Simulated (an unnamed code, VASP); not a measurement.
# HfO2 in two plane-wave programs

Wanted: the spread between two codes on one cell, functional and k mesh.

Method: plane waves, with VASP 6.6.1 beside it; single point at PBEsol and single point at LDA, in the unnamed code.

## 1. Set-up

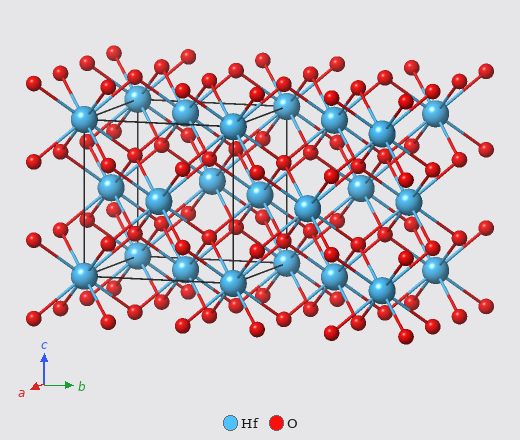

The cell as given, slightly off an axis (hafnium blue, oxygen red). 1×2×1 cells are drawn. This picture shows the conventional cell, with its axes. Some periodic images of atoms are drawn too.

As a file:

```xyz
3
Lattice="0.0000 2.5575 2.5575 2.5575 0.0000 2.5575 2.5575 2.5575 0.0000" Properties=species:S:1:pos:R:3 pbc="T T T"
Hf    0.0000    0.0000    0.0000
O     1.2788    1.2788    1.2788
O     3.8363    3.8363    3.8363
```

## 2. VASP: single point, PBEsol

With cell and atoms fixed, the geometry can't cause a difference; cores, projectors, grids and the points listed under the comparison can.

Lines of VASP's logs that name or quote its potential files are left out.

The input, INCAR:

```
SYSTEM = HfO2
PREC = Accurate
ENCUT = 520
EDIFF = 1E-05
NELM = 100
ISMEAR = 0
SIGMA = 0.05
LREAL = .FALSE.
ALGO = Normal
GGA = PS
NBANDS = 17
LASPH = .TRUE.
LORBIT = 11
LWAVE = .FALSE.
LCHARG = .FALSE.
KPAR = 4
```

The input, POSCAR:

```
HfO2
1.0
    0.0000000000      2.5575000000      2.5575000000
    2.5575000000      0.0000000000      2.5575000000
    2.5575000000      2.5575000000      0.0000000000
Hf O
1 2
Direct
    0.0000000000      0.0000000000      0.0000000000
    0.2500000000      0.2500000000      0.2500000000
    0.7500000000      0.7500000000      0.7500000000
```

The input, KPOINTS:

```
Automatic mesh
0
Gamma
8 8 8
0 0 0
```

Potentials, in the order of the species: Hf_pv and O (PBE family, release 64).

Command:

```sh
mpirun -np 4 vasp_std
```

Numbers of over 12 decimals in the logs are rounded to 6 here.

Output:

```text
[banner, memory and clock lines left out]
running    4 mpi-ranks, on    1 nodes
 distrk:  each k-point on    1 cores,    4 groups
 distr:  one band on    1 cores,    1 groups

 POSCAR found type information on POSCAR HfO
 POSCAR found :  2 types and       3 ions
|                                                                             |
|               ----> ADVICE to this user running VASP <----                  |
|                                                                             |
|     You enforced a specific xc type in the INCAR file but a different       |
|     [... a line on the potential file left out ...]
|     I HOPE YOU KNOW WHAT YOU ARE DOING!                                     |
|                                                                             |

 LDA part: xc-table for (Slater+PW92), standard interpolation
 POSCAR, INCAR and KPOINTS ok, starting setup
 FFT: planning ... GRIDC
 FFT: planning ... GRID_SOFT
 FFT: planning ... GRID
 WAVECAR not read
 entering main loop
       N       E                     dE             d eps       ncg     rms          rms(c)
DAV:   1     0.907990702307E+02    0.90799E+02   -0.12544E+04   986   0.127E+03
DAV:   2    -0.332658901338E+02   -0.12406E+03   -0.11905E+03  1310   0.295E+02
DAV:   3    -0.368447399466E+02   -0.35788E+01   -0.35704E+01  1152   0.458E+01
DAV:   4    -0.368644709198E+02   -0.19731E-01   -0.19728E-01  1351   0.377E+00
DAV:   5    -0.368646017178E+02   -0.13080E-03   -0.13080E-03  1131   0.275E-01    0.464E+01
DAV:   6    -0.317538542438E+02    0.51107E+01   -0.21257E+01  1027   0.320E+01    0.407E+01
DAV:   7    -0.316158155935E+02    0.13804E+00   -0.75566E-01  1131   0.718E+00    0.281E+01
DAV:   8    -0.315798556260E+02    0.35960E-01   -0.30637E-01  1011   0.512E+00    0.812E+00
DAV:   9    -0.315586772607E+02    0.21178E-01   -0.63427E-02  1020   0.218E+00    0.243E+00
DAV:  10    -0.315585795053E+02    0.97755E-04   -0.35001E-03  1168   0.453E-01    0.122E-01
DAV:  11    -0.315585645834E+02    0.14922E-04   -0.17553E-04  1112   0.109E-01    0.162E-01
DAV:  12    -0.315585697911E+02   -0.52077E-05   -0.29571E-05  1020   0.392E-02
   1 F= -.31558570E+02 E0= -.31558570E+02  d E =-.545470E-11
```

From OUTCAR (step 2):

```text
ion  position               nearest neighbor table
   1  0.000  0.000  0.000-   3 2.21   3 2.21   3 2.21   2 2.21   3 2.21   2 2.21   2 2.21   2 2.21

  LATTYP: Found a face centered cubic cell.
 ALAT       =     5.1150000000

 Subroutine GETGRP returns: Found 48 space group operations
 (whereof 48 operations were pure point group operations)

The static configuration has the point symmetry O_h .

 Found     29 irreducible k-points:

   k-points           NKPTS =     29   k-points in BZ     NKDIM =     29   number of bands    NBANDS=     17

   dimension x,y,z NGX =    28 NGY =   28 NGZ =   28
   dimension x,y,z NGXF=    56 NGYF=   56 NGZF=   56

   ENCUT  =  520.0 eV  38.22 Ry    6.18 a.u.   6.72  6.72  6.72*2*pi/ulx,y,z

   NELECT =      22.0000    total number of electrons

 k-points in reciprocal lattice and weights: Automatic mesh
   0.00000000  0.00000000  0.00000000       0.002
   0.12500000  0.00000000  0.00000000       0.016
   0.25000000  0.00000000  0.00000000       0.016
   0.37500000  0.00000000  0.00000000       0.016
   0.50000000  0.00000000  0.00000000       0.008
   0.12500000  0.12500000  0.00000000       0.012
   0.25000000  0.12500000  0.00000000       0.047
   0.37500000  0.12500000  0.00000000       0.047
   0.50000000  0.12500000  0.00000000       0.047
[...]
-0.37500000  0.50000000  0.12500000       0.023
  -0.25000000  0.50000000  0.25000000       0.012

 average (electrostatic) potential at core
       1 -37.5072       2 -69.7883       3 -69.7883

 E-fermi :   4.1138

 k-point     1 :       0.0000    0.0000    0.0000
  band No.  band energies     occupation
    ...
      7      -1.3324      2.00000
      8      -1.3324      2.00000
      9       3.3029      2.00000
     10       3.3029      2.00000
     11       3.3029      2.00000
     12       7.6241      0.00000
     13       7.6241      0.00000
     14       9.3435      0.00000
     15      13.9951      0.00000
     16      13.9951      0.00000
    ...

 k-point     2 :       0.1250    0.0000    0.0000
  band No.  band energies     occupation
    ...
      7      -1.1859      2.00000
      8      -0.9322      2.00000
      9       2.8353      2.00000
     10       3.0216      2.00000
     11       3.0216      2.00000
     12       7.9060      0.00000
     13       7.9060      0.00000
     14       9.9661      0.00000
     15      13.3124      0.00000
     16      13.7382      0.00000
    ...

 k-point     3 :       0.2500    0.0000    0.0000
  band No.  band energies     occupation
    ...
      7      -0.8229      2.00000
      8       0.0010      2.00000
      9       1.9243      2.00000
     10       2.5069      2.00000
     11       2.5069      2.00000
     12       8.3258      0.00000
     13       8.3258      0.00000
     14      10.6475      0.00000
     15      12.7788      0.00000
     16      13.2788      0.00000
    ...

  Total       -2.8291181     -2.8291181     -2.8291181      0.0000000      0.0000000      0.0000000
  in kB     -135.4829786   -135.4829786   -135.4829786      0.0000000      0.0000000      0.0000000
  external PRESSURE =    -135.4829786 kB  Pullay stress =       0.0000000 kB

  energy-cutoff  :      520.00
  volume of cell :       33.46
      direct lattice vectors                 reciprocal lattice vectors
     0.000000000  2.557500000  2.557500000    -0.195503421  0.195503421  0.195503421
     2.557500000  0.000000000  2.557500000     0.195503421 -0.195503421  0.195503421
     2.557500000  2.557500000  0.000000000     0.195503421  0.195503421 -0.195503421

 POSITION                                       TOTAL-FORCE (eV/Angst)
 -----------------------------------------------------------------------------------
      0.00000      0.00000      0.00000         0.000000     -0.000000      0.000000
      1.27875      1.27875      1.27875        -0.000000     -0.000000      0.000000
      3.83625      3.83625      3.83625         0.000000      0.000000     -0.000000
 -----------------------------------------------------------------------------------
    total drift:                                0.000000      0.000000      0.000000

  FREE ENERGIE OF THE ION-ELECTRON SYSTEM (eV)
  ---------------------------------------------------
  free  energy   TOTEN  =       -31.5585697911 eV

  energy  without entropy=      -31.5585697911  energy(sigma->0) =      -31.55856979

 total charge
# of ion       s       p       d       tot
------------------------------------------
    1        0.288   6.550   1.338   8.177
    2        1.555   3.514   0.000   5.069
    3        1.555   3.514   0.000   5.069
--------------------------------------------------
tot          3.398  13.579   1.338  18.315

[... 3 further parts left out ...]
```

The run ends at a pressure of -13.55 GPa.

## 3. The unnamed code: single point, PBEsol

The unnamed code runs on its default PAW (the set named soft_2) files.

The same cell, functional, mesh and smearing now go to the unnamed code, which takes its cutoff from its data sets.

The input, input.yaml:

```yaml
crystal:
  lattice:
    - [0.0, 2.5575, 2.5575]
    - [2.5575, 0.0, 2.5575]
    - [2.5575, 2.5575, 0.0]
  atoms:
    - { symbol: Hf, position: [0.0, 0.0, 0.0] }
    - { symbol: O, position: [0.25, 0.25, 0.25] }
    - { symbol: O, position: [0.75, 0.75, 0.75] }
hamiltonian:
  xc: pbesol
  pseudopotentials: { kind: paw }
kpoints:
  mp_grid: { grid: [8, 8, 8] }
scf:
  occupations: { method: gaussian, width: 0.05 }
  n_extra_bands: 4
output:
  forces: true
  stress: true
  eigenvalues: true
```

Command:

```sh
dft run input.yaml --threads 2 --pin off --max-ram 4608MiB --backend cpu --events-out ev --progress --plain --runs-dir out
```

Output:

```text
scf.n_extra_bands = 4 over 19 filled bands (N_el = 38.0): the run solves 23 bands
Engine: dft, x86_64-unknown-linux-gnu
Pseudopotentials: kind: paw
Pseudopotential: Hf, paw, valence charge 26, recommended cutoff 420 eV (normal), Hf.paw
Pseudopotential: O, paw, valence charge 6, recommended cutoff 420 eV (normal), O.paw
Functional definition: PBEsol
  exchange = pbesol_x
  correlation = pbesol_c
Crystal: 3 atoms, lattice volume = 33.456 Å³
Basis set: ecut = 420 eV, 645 PW (Γ), exchange–correlation on 50×50×50 points (8 copies of the dense FFT grid, shifted against one another)
Bands: 23, of which v1, the nominal top of the filled ones, is band 19 counted from 1 (18 counted from 0)
Symmetry: 48 space group operations
Space group: Fm-3m (ITA 225), of the structure as read, at distance tolerance 3.2e-5 Å
k-points: 29 of 512
Non-local potential: Hf, projectors of the file, l = 0: 3, l = 1: 2, l = 2: 2, l = 3: 3
Non-local potential: O, projectors of the file, l = 0: 2, l = 1: 2, l = 2: 1
PAW form: soft (Blöchl's): semilocal exchange-correlation on the pseudo side does not see the compensation charge
PAW frozen core: Hf, regenerated for the run's functional, and the local potential with it (the file was generated under x = pbe(κ = 0.804, μ = 0.219515), c = pbe(β = 0.066725))
PAW frozen core: O, regenerated for the run's functional, and the local potential with it (the file was generated under x = pbe(κ = 0.804, μ = 0.219515), c = pbe(β = 0.066725))
PAW one-centre angular grid: Hf, 590 points (default); XC on 64 Gauss nodes
PAW one-centre angular grid: O, 110 points (default); XC on 64 Gauss nodes
Initial density: superposition of atomic densities (neutral atoms: chi_scale 0, normalization atom), corrected by the library's trained network
Initial wavefunctions: pseudopotential atomic-orbital guess
Functional: x = pbesol(κ = 0.804, μ = 0.123457), c = pbesol(β = 0.046)
SCF iter   1: F=—  HF=-16725.046851 eV  |F-HF|=—  |Δ(HF+E_count)|=         —  Δρ=1.68e-2  dr2=7.64e-2  ethr=1.77e-3  ⟨swp⟩=4.6  Hψ=2430  notcnv=0
preconditioner: auto → none  [insulator: Δε(μ)=3.391 eV  Ē_g=17.996 eV  σ=0.050 eV  W_gap=1.00  n_scr=14 (ndim 8)  ℏωp=38.5 eV  f_vac=0.066  D(μ)=0.00/eV (n_scr^D=0)  ε∞_Penn≈5.6]
SCF iter   2: F=—  HF=-16725.036442 eV  |F-HF|=—  |Δ(HF+E_count)|=   1.04e-2  Δρ=1.09e-2  dr2=3.27e-2  ethr=2.01e-4  ⟨swp⟩=2.0  Hψ=1447  notcnv=0
SCF iter   3: F=—  HF=-16725.027719 eV  |F-HF|=—  |Δ(HF+E_count)|=   8.72e-3  Δρ=1.28e-3  dr2=2.41e-4  ethr=8.60e-5  ⟨swp⟩=2.0  Hψ=1179  notcnv=0
SCF iter   4: F=—  HF=-16725.027834 eV  |F-HF|=—  |Δ(HF+E_count)|=   1.16e-4  Δρ=5.21e-4  dr2=2.78e-5  ethr=6.35e-7  ⟨swp⟩=2.5  Hψ=1232  notcnv=0
SCF iter   5: F=—  HF=-16725.027903 eV  |F-HF|=—  |Δ(HF+E_count)|=   6.91e-5  Δρ=1.28e-4  dr2=1.65e-6  ethr=7.31e-8  ⟨swp⟩=2.4  Hψ=1198  notcnv=0
SCF iter   6: F=-16725.027906 eV  HF=-16725.027906 eV  |F-HF|=4.70e-9  |Δ(HF+E_count)|=   2.73e-6  Δρ=8.20e-6  dr2=1.18e-8  ethr=2.63e-10  ⟨swp⟩=3.5  Hψ=2957  notcnv=0
SCF 1 converged in 6 iterations: F = -16725.027906 eV  dr2 = 1.18e-8
  greatest PAW one-centre occupation: 0.999 electrons in one spin orbital (limit 2), on the Hf atom at site 0 (counted from 0), in its partial waves of l = 3
SCF converged after 6 iterations
Free energy (F): -16725.027906 eV
Harris-Foulkes:  -16725.027906 eV  (|F-HF|=4.70e-9)
Internal energy: -16725.027906 eV  (E = F + TS)
E sigma→0 (E₀):  -16725.027906 eV
Fermi energy:    17.167921 eV
--- Per-component energies (eV) ---
  E_band       = 26.940790
  E_kinetic    = 767.894174
  E_local      = -5815.230820  (includes V_loc(G=0)·N_el)
  E_nonlocal   = -1141.429616
  E_hartree    = 2657.205602
  E_xc         = -442.608047
  E_vxc        = -452.048554  (∫ρ·V_xc dr)
  E_paw        = -7110.078640  (= ΣΔE_a)
  E_vpaw       = 1353.347585  (= ΣTr[D̂ρ^β])
  E_aug_tail   = 0.004934  (compensation charges beyond the density's cutoff)
  E_ewald      = -5642.107159
  E_core_change = 1.321667  (= ΣΔE_core)
  E_smearing   = -0.000000  (= −TS)
  E_closure    = 0.000000  (closes the sum)
  Σ components = -16725.027906   (vs F -16725.027906, Δ=0.00e0)
--- Forces (eV/Å), atoms counted from 1 ---
  atom   1  Hf    -0.00000000    -0.00000000     0.00000000
  atom   2  O     -0.00000000     0.00000000     0.00000000
  atom   3  O      0.00000000     0.00000000     0.00000000
  max |Σ_I F_I| component: 5.20e-18 eV/Å
--- Stress (GPa, compression-positive) ---
      -10.178920       0.000000       0.000000
        0.000000     -10.178920       0.000000
       -0.000000      -0.000000     -10.178920
  P = ⅓ Tr σ = -10.1789 GPa (-101.789 kbar)
--- Band table (eV; the first three rows and the last of 29) ---
  k-point 0: bands = [... 15 lower, 10.0876, 14.7587, 14.7587, 14.7587, 19.0929, 19.0929, 20.7627, 25.4690]
  k-point 1: bands = [... 15 lower, 10.5016, 14.2891, 14.4756, 14.4756, 19.3738, 19.3738, 21.3829, 24.7846]
  k-point 2: bands = [... 15 lower, 11.4569, 13.3691, 13.9581, 13.9581, 19.7918, 19.7918, 22.0785, 24.2366]
  k-point 28: bands = [... 15 lower, 12.8094, 12.8094, 13.9565, 15.1698, 19.9925, 20.3235, 22.1797, 22.1797]
```

Run time: 0.85 s. Hardware: 2 threads of AMD EPYC 7B13 (Zen 3), shared host; peak memory 0.34 GiB.

In the SCF lines HF is the Harris–Foulkes energy and dr2 the Hartree energy of the density residual, in eV; the loop may stop once dr2 is under the threshold and the program's other checks hold. Hψ counts applications of the Hamiltonian.

The run ends at a pressure of -10.18 GPa.

## 4. Side by side

Known differences besides the PAW data sets themselves: the data sets hold 38 valence electrons in the unnamed code (default PAW (the set named soft_2) files) and 22 in VASP; the cutoff is 420 eV in the unnamed code and 520 eV in VASP; the unnamed code makes its cores anew for this functional, VASP keeps those of its PBE data sets. Total energies have different zeros and are not compared.

The two programs side by side:

```
              quantity  unnamed   VASP  difference
        pressure (GPa)  -10.18  -13.55       +3.37
gap on the k mesh (eV)   3.590   3.602      -0.012
```

The unnamed code's pressure holds a Pulay correction of 0.92 GPa; VASP's holds none.

## 5. Looking for the cause

The difference is large enough to ask for its cause, so further runs change the set-up of one program at a time, as the table lists.

```
                                                           run  difference in pressure (GPa)
                                                      as above                           3.4
cores kept as stored, as VASP does, whose cores stay as stored                           3.4
                            unnamed's all-electron LAPW method                           3.4
                      unnamed's larger PAW set (cutoff 900 eV)                           3.4
                   norm-conserving potentials (cutoff 1143 eV)                          0.45
```

Wall times of the further runs, in the table's order: the unnamed code 0.7 s, the unnamed code 8.1 s, the unnamed code 2 s and the unnamed code 2.3 s, on 2 threads of AMD EPYC 7B13 (Zen 3), shared host.

## 6. VASP: single point, LDA

With cell and atoms fixed, the geometry can't cause a difference; cores, projectors, grids and the points listed under the comparison can. The cell compared in this pair holds 32.14 Å³, against 33.46 Å³ for the pair before.

The input asks for a relaxation, which ended at its first step since no free force or stress exceeded the threshold; so it serves as a single point.

The input, INCAR:

```
SYSTEM = HfO2
PREC = Accurate
ENCUT = 560
EDIFF = 1E-07
NELM = 100
ISMEAR = 0
SIGMA = 0.03
LREAL = .FALSE.
ALGO = Normal
GGA = CA
NBANDS = 17
LASPH = .TRUE.
LORBIT = 11
LWAVE = .FALSE.
LCHARG = .FALSE.
KPAR = 4
IBRION = 2
NSW = 50
ISIF = 4
EDIFFG = -0.003
```

The input, POSCAR:

```
HfO2
1.0
    0.0000000000      2.5234687409      2.5234687409
    2.5234687409      0.0000000000      2.5234687409
    2.5234687409      2.5234687409      0.0000000000
Hf O
1 2
Direct
    0.0000000000      0.0000000000      0.0000000000
    0.2500000000      0.2500000000      0.2500000000
    0.7500000000      0.7500000000      0.7500000000
```

KPOINTS is that of step 2.

The projector-augmented-wave data sets are Hf_pv and O (LDA family, release 64).

Command:

```sh
mpirun -np 4 vasp_std
```

Output:

```text
[banner, memory and clock lines left out]
running    4 mpi-ranks, on    1 nodes
[...]
LDA part: xc-table for (Slater(with rela. corr.)+CA(PZ))
 , standard interpolation
 POSCAR, INCAR and KPOINTS ok, starting setup
[...]
entering main loop
       N       E                     dE             d eps       ncg     rms          rms(c)
DAV:   1     0.931896247342E+02    0.93190E+02   -0.13408E+04   986   0.136E+03
DAV:   2    -0.347200073651E+02   -0.12791E+03   -0.12423E+03  1280   0.301E+02
DAV:   3    -0.386464124485E+02   -0.39264E+01   -0.39167E+01  1135   0.484E+01
DAV:   4    -0.386679957547E+02   -0.21583E-01   -0.21577E-01  1264   0.393E+00
[...]
DAV:  11    -0.330340914829E+02    0.12093E-04   -0.12869E-04  1140   0.905E-02    0.692E-02
DAV:  12    -0.330340922102E+02   -0.72725E-06   -0.75427E-06  1238   0.212E-02    0.228E-02
DAV:  13    -0.330340922566E+02   -0.46451E-07   -0.18885E-07  1167   0.394E-03
   1 F= -.33034092E+02 E0= -.33034092E+02  d E =-.330341E+02
[...]
reached required accuracy - stopping structural energy minimisation
```

Parts of OUTCAR (step 6):

```text
  Total       -2.0962509     -2.0962509     -2.0962509      0.0000000      0.0000000      0.0000000
  in kB     -104.5033140   -104.5033140   -104.5033140      0.0000000      0.0000000      0.0000000
  external PRESSURE =    -104.5033140 kB  Pullay stress =       0.0000000 kB

 POSITION                                       TOTAL-FORCE (eV/Angst)
 -----------------------------------------------------------------------------------
      0.00000      0.00000      0.00000        -0.000000     -0.000000     -0.000000
      1.26173      1.26173      1.26173         0.000000      0.000000      0.000000
      3.78520      3.78520      3.78520        -0.000000     -0.000000     -0.000000
 -----------------------------------------------------------------------------------
    total drift:                                0.000000      0.000000      0.000000

  FREE ENERGIE OF THE ION-ELECTRON SYSTEM (eV)
  ---------------------------------------------------
  free  energy   TOTEN  =       -33.0340922566 eV

  energy  without entropy=      -33.0340922566  energy(sigma->0) =      -33.03409226

 reached required accuracy - stopping structural energy minimisation

[... 1 part as in an earlier step ...]

[... 2 further parts left out ...]
[key lines of the parts left out:]
E-fermi :   4.3462
```

## 7. The unnamed code: single point, LDA

The same cell, functional (in two slightly different forms), mesh and smearing now go to the unnamed code, which takes its cutoff from its data sets.

The cell is a member of a volume series, scaled by 1.04 from a relaxed one, so a pressure remains.

The input, input.yaml:

```yaml
crystal:
  lattice:
    - [0.0, 2.52346874, 2.52346874]
    - [2.52346874, 0.0, 2.52346874]
    - [2.52346874, 2.52346874, 0.0]
  atoms:
    - { symbol: Hf, position: [0.0, 0.0, 0.0] }
    - { symbol: O, position: [0.25, 0.25, 0.25] }
    - { symbol: O, position: [0.75, 0.75, 0.75] }
hamiltonian:
  xc: lda
  pseudopotentials: { kind: paw }
kpoints:
  mp_grid: { grid: [8, 8, 8] }
scf:
  occupations: { method: gaussian, width: 0.03 }
  n_extra_bands: 4
output:
  forces: true
  stress: true
  eigenvalues: true
```

Command:

```sh
dft run input.yaml --threads 2 --pin off --max-ram 4608MiB --backend cpu --events-out ev --progress --plain --runs-dir out
```

Output:

```text
[...]
Crystal: 3 atoms, lattice volume = 32.138 Å³
Basis set: ecut = 420 eV, 609 PW (Γ)
Bands: 23, of which v1, the nominal top of the filled ones, is band 19 counted from 1 (18 counted from 0)
Symmetry: 48 space group operations
[...]
k-points: 29 of 512
[...]
--- Band table (eV; the first three rows and the last of 29) ---
  k-point 0: bands = [... 15 lower, 10.3948, 15.3067, 15.3067, 15.3067, 19.6495, 19.6495, 21.6558, 26.4677]
  k-point 1: bands = [... 15 lower, 10.8512, 14.8388, 15.0015, 15.0015, 19.9580, 19.9580, 22.2617, 25.7292]
  k-point 2: bands = [... 15 lower, 11.8842, 13.9081, 14.4628, 14.4628, 20.4116, 20.4116, 22.8861, 25.1669]
  k-point 28: bands = [... 15 lower, 13.2884, 13.2884, 14.4460, 15.7242, 20.6271, 20.9667, 23.0667, 23.0667]
[key lines of the parts left out:]
SCF converged after 7 iterations
Free energy (F): -16592.965506 eV
Fermi energy:    17.737445 eV
P = ⅓ Tr σ = -7.3053 GPa (-73.053 kbar)
```

Wall time 0.75 s (2 threads); peak memory 0.36 GiB.

The run ends at a pressure of -7.31 GPa.

[end of part 1 of 2]

[Lines on the potential files, build, host, timing and source positions are cut from VASP's logs without a mark.]

[Logs are printed without paths, hosts, clocks, repeated set-up lines and the standing remarks that a program may print on its own settings, such as how far it seeks lower states.]

[Hosts, paths, dates, database ids (printed as entryN), source tags and the programs' standing remarks are cut or masked in the printed files.]
